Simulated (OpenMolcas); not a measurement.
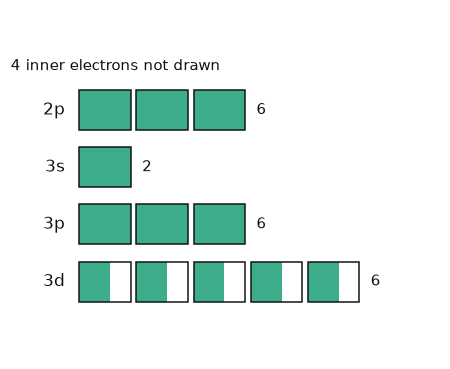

The outer shells of the leading configuration of the lowest level: a box for each of the 2l + 1 orbitals, shaded by the share of the shell that is filled, with the electron count at the right.

Multiconfigurational calculation: Ni⁴⁺ (part 1 of 2)

- system: Ni⁴⁺, among 8 point charges of −1 e at 1.84 Å, cube (Oh), whose field is part of the energies.
- method: state-averaged CASSCF, active space 6 electrons in the shell 3d, basis ANO-RCC-VDZP, DKH2 scalar Hamiltonian, spin-orbit coupling by RASSI with atomic mean-field integrals (OpenMolcas)

## Key numbers

- outcome: converged
- energy of the lowest spin-free term: −1524.20994 hartree
- energy of the lowest spin-orbit level: −1524.21245 hartree
- largest spread among components of a term: 0.0 cm⁻¹
- hardware: 1 CPU thread, shared host
- wall time: 19 s

## Remarks

Without dynamic correlation the splittings between terms come out too large, often by 20 to 50 %. Limits: orbital doublet at a regular site, Jahn-Teller distortion not allowed for; point charges lack covalency, field too small at true ligand charges; small active space favours high spin, ground spin may be wrong.

## Input
```
&GATEWAY
Coord
1

Ni 0.0 0.0 0.0
Basis=ANO-RCC-VDZP
Group=XYZ
NoMove
AngMom=0.0 0.0 0.0
AMFI
XField
4 Angstrom 0
1.062324 1.062324 1.062324 -1.000000
1.062324 1.062324 -1.062324 -1.000000
1.062324 -1.062324 1.062324 -1.000000
1.062324 -1.062324 -1.062324 -1.000000
&SEWARD
&RASSCF
FileOrb=start.orb
Symmetry=1
Spin=5
nActEl=6 0 0
Inactive=3 6
Ras2=5 0
CIRoot=5 5 1
SDav=5
CIMx=300
Iter=120 100
PrWF=0.3
OrbListing=Nothing
MaxOrb=0
>>> COPY $Project.JobIph JOB001
&RASSCF
FileOrb=start.orb
Symmetry=1
Spin=3
nActEl=6 0 0
Inactive=3 6
Ras2=5 0
CIRoot=45 45 1
SDav=45
CIMx=300
Iter=120 100
PrWF=0.3
OrbListing=Nothing
MaxOrb=0
>>> COPY $Project.JobIph JOB002
&RASSCF
FileOrb=start.orb
Symmetry=1
Spin=1
nActEl=6 0 0
Inactive=3 6
Ras2=5 0
CIRoot=50 50 1
SDav=50
CIMx=300
Iter=120 100
PrWF=0.3
OrbListing=Nothing
MaxOrb=0
>>> COPY $Project.JobIph JOB003
&RASSI
NrOfJobIphs=3 5 45 50
1 2 3 4 5
1 2 3 4 5 6 7 8 9 10 11 12 13 14 15 16 17 18 19 20 21 22 23 24 25 26 27
28 29 30 31 32 33 34 35 36 37 38 39 40 41 42 43 44 45
1 2 3 4 5 6 7 8 9 10 11 12 13 14 15 16 17 18 19 20 21 22 23 24 25 26 27
28 29 30 31 32 33 34 35 36 37 38 39 40 41 42 43 44 45 46 47 48 49 50
IphNames
JOB001
JOB002
JOB003
EJob
SpinOrbit
DIPRint=1.0
SOCoupling=1000.0
Subsets=2
Property=9
'ANGMOM' 1 'ANGMOM' 2 'ANGMOM' 3 'MLTPL  1' 1 'MLTPL  1' 2 'MLTPL  1' 3
'AMFI' 1 'AMFI' 2 'AMFI' 3
SOProperty=3
'ANGMOM' 1 'ANGMOM' 2 'ANGMOM' 3
```

The file start.orb holds starting orbitals from an earlier step. A driver script formed the levels outside the program, from RASSI's spin-orbit matrix and the active-space energies, averaged over the components of each term or state.

Command:
```bash
OMP_NUM_THREADS=1 MOLCAS_MEM=1689 MOLCAS_PROJECT=a pymolcas a.inp > a.log  # once for each step of the input, in one work folder
```

## The program's output (extracts)
```
--- SEWARD ---
Basis set label: NI.ANO-RCC...5S4P2D1F.

      Electronic valence basis set:
      ------------------
      Associated Effective Charge  28.000000 au
      Associated Actual Charge     28.000000 au
      Nuclear Model: Point charge

      Shell  nPrim  nBasis  Cartesian Spherical Contaminant
         s      21       5        X
         p      15       4        X
         d      10       2                 X
         f       6       1                 X
                  Relativistic Douglas-Kroll-Hess integrals:
                    - DKH order of Hamiltonian: 2
                    - DKH order of Properties : 0
                  Atomic mean-field integrals
--- RASSCF ---
Wave function specifications:
      -----------------------------

      Number of closed shell electrons          18
      Number of electrons in active shells       6
      Max number of holes in RAS1 space          0
      Max nr of electrons in RAS3 space          0
      Number of inactive orbitals                9
      Number of active orbitals                  5
      Number of secondary orbitals              20
      Spin quantum number                      2.0
      State symmetry                             1
Orbital specifications:
      -----------------------

      Symmetry species                           1   2
                                                ag  au
      Frozen orbitals                            0   0
      Inactive orbitals                          3   6
      Active orbitals                            5   0
      RAS1 orbitals                              0   0
      RAS2 orbitals                              5   0
      RAS3 orbitals                              0   0
      Secondary orbitals                         7  13
      Deleted orbitals                           0   0
      Number of basis functions                 15  19
      Number of CSFs                             5
      Number of root(s) required                 5
      Iter CI   SX   CI       RASSCF       Energy    max ROT     max BLB   max BLB  Level Ln srch  Step   QN
          iter iter root      energy       change     param      element    value   shift minimum  type update
 Nr of preliminary CI iterations:   1
      Total energies have been shifted. Add                -1000.00 au
        1   1    5    0  -523.31758905    0.00E+00  -2.07E-01*   4  11 1  8.55E-01*  0.00   0.00    SX    NO
        2   1    5    0  -524.15846005   -8.41E-01*  3.88E-02    5  11 2  4.08E-01*  0.00   0.00    SX    NO
        3   1    5    0  -524.19464321   -3.62E-02* -3.29E-02    4  10 2 -9.91E-02*  0.00   0.00    SX    NO
        4   1    4    0  -524.20209638   -7.45E-03*  1.79E-02    6  12 2  7.51E-02*  0.00   0.00    SX    NO
        5   1    4    0  -524.20438807   -2.29E-03*  6.60E-03    5  11 2 -4.19E-02*  0.00   0.63    QN   YES
        6   1    4    0  -524.20567333   -1.29E-03* -3.03E-04    5  11 2 -1.18E-03*  0.00   1.04    QN   YES
        7   1    3    0  -524.20567526   -1.93E-06* -4.07E-06    6  12 2  5.65E-05   0.00   1.00    QN   YES
        8   1    3    0  -524.20567526   -1.28E-09  -5.91E-07    6  12 2  6.86E-06   0.00   1.14    QN   YES
      Convergence after  8 iterations
        9   1    3    0  -524.20567526   -2.11E-11  -5.91E-07    3   9 1 -2.03E-08   0.00   1.14    QN   YES
      Natural orbitals and occupation numbers for root  1
      sym 1:   1.000000   1.000000   2.000000   1.000000   1.000000
      Natural orbitals and occupation numbers for root  2
      sym 1:   1.000000   2.000000   1.000000   1.000000   1.000000
      Natural orbitals and occupation numbers for root  3
      sym 1:   2.000000   1.000000   1.000000   1.000000   1.000000
::    RASSCF root number  1 Total energy:  -1524.20993741
::    RASSCF root number  2 Total energy:  -1524.20993741
::    RASSCF root number  3 Total energy:  -1524.20283382
::    RASSCF root number  4 Total energy:  -1524.20283382
::    RASSCF root number  5 Total energy:  -1524.20283382
--- RASSCF ---
Wave function specifications:
      -----------------------------

      Number of closed shell electrons          18
      Number of electrons in active shells       6
      Max number of holes in RAS1 space          0
      Max nr of electrons in RAS3 space          0
      Number of inactive orbitals                9
      Number of active orbitals                  5
      Number of secondary orbitals              20
      Spin quantum number                      1.0
      State symmetry                             1
Orbital specifications:
      -----------------------

      Symmetry species                           1   2
                                                ag  au
      Frozen orbitals                            0   0
      Inactive orbitals                          3   6
      Active orbitals                            5   0
      RAS1 orbitals                              0   0
      RAS2 orbitals                              5   0
      RAS3 orbitals                              0   0
      Secondary orbitals                         7  13
      Deleted orbitals                           0   0
      Number of basis functions                 15  19
      Number of CSFs                            45
      Number of root(s) required                45
      Iter CI   SX   CI       RASSCF       Energy    max ROT     max BLB   max BLB  Level Ln srch  Step   QN
          iter iter root      energy       change     param      element    value   shift minimum  type update
 Nr of preliminary CI iterations:   1
      Total energies have been shifted. Add                -1000.00 au
        1   1    3    0  -524.00221552    0.00E+00  -8.87E-03    7  14 1 -2.39E-02*  0.00   0.00    SX    NO
        2   1    4    0  -524.00285092   -6.35E-04* -3.58E-03    6  12 2 -1.89E-02*  0.00   0.00    SX    NO
        3   1    4    0  -524.00296960   -1.19E-04* -2.35E-03    6  12 2  8.99E-03*  0.00   0.00    SX    NO
        4   1    4    0  -524.00300994   -4.03E-05* -1.38E-03    6  12 2 -5.66E-03*  0.00   0.00    SX    NO
        5   1    4    0  -524.00302443   -1.45E-05* -5.18E-04    6  12 2  3.35E-03*  0.00   0.63    QN   YES
        6   1    3    0  -524.00303248   -8.06E-06* -1.09E-06    7  14 1 -4.42E-06   0.00   1.00    QN   YES
        7   1    2    0  -524.00303248   -2.73E-11  -2.52E-08    6  12 2 -2.27E-07   0.00   1.01    QN   YES
      Convergence after  7 iterations
        8   1    2    0  -524.00303249   -1.36E-12  -2.52E-08    6  12 2 -3.18E-08   0.00   1.01    QN   YES
      Natural orbitals and occupation numbers for root  1
      sym 1:   0.708493   1.016019   1.583487   1.016014   1.675988
      Natural orbitals and occupation numbers for root  2
      sym 1:   1.015969   0.708540   1.672798   1.015965   1.586729
      Natural orbitals and occupation numbers for root  3
      sym 1:   1.016035   1.016041   1.582133   0.708473   1.677319
::    RASSCF root number  1 Total energy:  -1524.07798837
::    RASSCF root number  2 Total energy:  -1524.07798837
::    RASSCF root number  3 Total energy:  -1524.07798837
::    RASSCF root number  4 Total energy:  -1524.07625896
::    RASSCF root number  5 Total energy:  -1524.07625896
::    RASSCF root number  6 Total energy:  -1524.07227197
::    RASSCF root number  7 Total energy:  -1524.07227197
::    RASSCF root number  8 Total energy:  -1524.07227197
::    RASSCF root number  9 Total energy:  -1524.07091395
::    RASSCF root number 10 Total energy:  -1524.07091395
::    RASSCF root number 11 Total energy:  -1524.07091395
::    RASSCF root number 12 Total energy:  -1524.05979755
::    RASSCF root number 13 Total energy:  -1524.05979755
::    RASSCF root number 14 Total energy:  -1524.05979755
::    RASSCF root number 15 Total energy:  -1524.05607757
::    RASSCF root number 16 Total energy:  -1524.05394523
::    RASSCF root number 17 Total energy:  -1524.05394523
::    RASSCF root number 18 Total energy:  -1524.05394523
::    RASSCF root number 19 Total energy:  -1524.04987251
::    RASSCF root number 20 Total energy:  -1524.04987251
::    RASSCF root number 21 Total energy:  -1524.04987251
::    RASSCF root number 22 Total energy:  -1524.04246092
::    RASSCF root number 23 Total energy:  -1524.03989864
::    RASSCF root number 24 Total energy:  -1524.03989864
::    RASSCF root number 25 Total energy:  -1524.03989864
::    RASSCF root number 26 Total energy:  -1524.03934620
::    RASSCF root number 27 Total energy:  -1524.03934620
::    RASSCF root number 28 Total energy:  -1524.03524378
::    RASSCF root number 29 Total energy:  -1524.03524378
::    RASSCF root number 30 Total energy:  -1524.03524378
--- RASSCF ---
Wave function specifications:
      -----------------------------

      Number of closed shell electrons          18
      Number of electrons in active shells       6
      Max number of holes in RAS1 space          0
      Max nr of electrons in RAS3 space          0
      Number of inactive orbitals                9
      Number of active orbitals                  5
      Number of secondary orbitals              20
      Spin quantum number                      0.0
      State symmetry                             1
Orbital specifications:
      -----------------------

      Symmetry species                           1   2
                                                ag  au
      Frozen orbitals                            0   0
      Inactive orbitals                          3   6
      Active orbitals                            5   0
      RAS1 orbitals                              0   0
      RAS2 orbitals                              5   0
      RAS3 orbitals                              0   0
      Secondary orbitals                         7  13
      Deleted orbitals                           0   0
      Number of basis functions                 15  19
      Number of CSFs                            50
      Number of root(s) required                50
      Iter CI   SX   CI       RASSCF       Energy    max ROT     max BLB   max BLB  Level Ln srch  Step   QN
          iter iter root      energy       change     param      element    value   shift minimum  type update
 Nr of preliminary CI iterations:   1
      Total energies have been shifted. Add                -1000.00 au
        1   1    3    0  -523.90211978    0.00E+00  -4.42E-03    7  14 1 -1.19E-02*  0.00   0.00    SX    NO
        2   1    4    0  -523.90227864   -1.59E-04*  1.78E-03    5  11 2 -9.45E-03*  0.00   0.00    SX    NO
        3   1    4    0  -523.90230831   -2.97E-05*  1.18E-03    5  11 2  4.50E-03*  0.00   0.00    SX    NO
        4   1    4    0  -523.90231849   -1.02E-05* -6.92E-04    5  11 2 -2.85E-03*  0.00   0.00    SX    NO
        5   1    4    0  -523.90232215   -3.66E-06* -2.60E-04    5  11 2  1.69E-03*  0.00   0.63    QN   YES
        6   1    2    0  -523.90232420   -2.05E-06* -3.60E-07    7  14 1 -1.36E-06   0.00   1.00    QN   YES
        7   1    2    0  -523.90232420   -1.82E-12  -1.89E-08    5  11 2 -1.59E-07   0.00   2.50    QN   YES
      Convergence after  7 iterations
        8   1    2    0  -523.90232420   -2.05E-12  -1.89E-08    5  11 2 -1.52E-08   0.00   2.50    QN   YES
      Natural orbitals and occupation numbers for root  1
      sym 1:   0.720497   0.909595   1.721138   1.094990   1.553781
      Natural orbitals and occupation numbers for root  2
      sym 1:   0.721731   0.907126   1.721138   1.553781   1.096224
      Natural orbitals and occupation numbers for root  3
      sym 1:   0.768514   1.010785   1.261536   1.970115   0.989050
::    RASSCF root number  1 Total energy:  -1524.01253886
::    RASSCF root number  2 Total energy:  -1524.01253886
::    RASSCF root number  3 Total energy:  -1524.01204226
::    RASSCF root number  4 Total energy:  -1524.01204226
::    RASSCF root number  5 Total energy:  -1524.01204226
::    RASSCF root number  6 Total energy:  -1524.01014101
::    RASSCF root number  7 Total energy:  -1524.00601455
::    RASSCF root number  8 Total energy:  -1524.00601455
::    RASSCF root number  9 Total energy:  -1524.00601455
::    RASSCF root number 10 Total energy:  -1524.00582093
::    RASSCF root number 11 Total energy:  -1524.00581391
::    RASSCF root number 12 Total energy:  -1524.00581391
::    RASSCF root number 13 Total energy:  -1524.00581391
::    RASSCF root number 14 Total energy:  -1524.00052736
::    RASSCF root number 15 Total energy:  -1524.00052736
::    RASSCF root number 16 Total energy:  -1524.00052736
::    RASSCF root number 17 Total energy:  -1523.99557887
::    RASSCF root number 18 Total energy:  -1523.99557887
::    RASSCF root number 19 Total energy:  -1523.99240151
::    RASSCF root number 20 Total energy:  -1523.99240151
::    RASSCF root number 21 Total energy:  -1523.99240151
::    RASSCF root number 22 Total energy:  -1523.98977591
::    RASSCF root number 23 Total energy:  -1523.96115856
::    RASSCF root number 24 Total energy:  -1523.94899848
::    RASSCF root number 25 Total energy:  -1523.94899848
::    RASSCF root number 26 Total energy:  -1523.94248185
::    RASSCF root number 27 Total energy:  -1523.94248185
::    RASSCF root number 28 Total energy:  -1523.94248185
::    RASSCF root number 29 Total energy:  -1523.90454472
::    RASSCF root number 30 Total energy:  -1523.90454472
```

(Continued in part 2.)
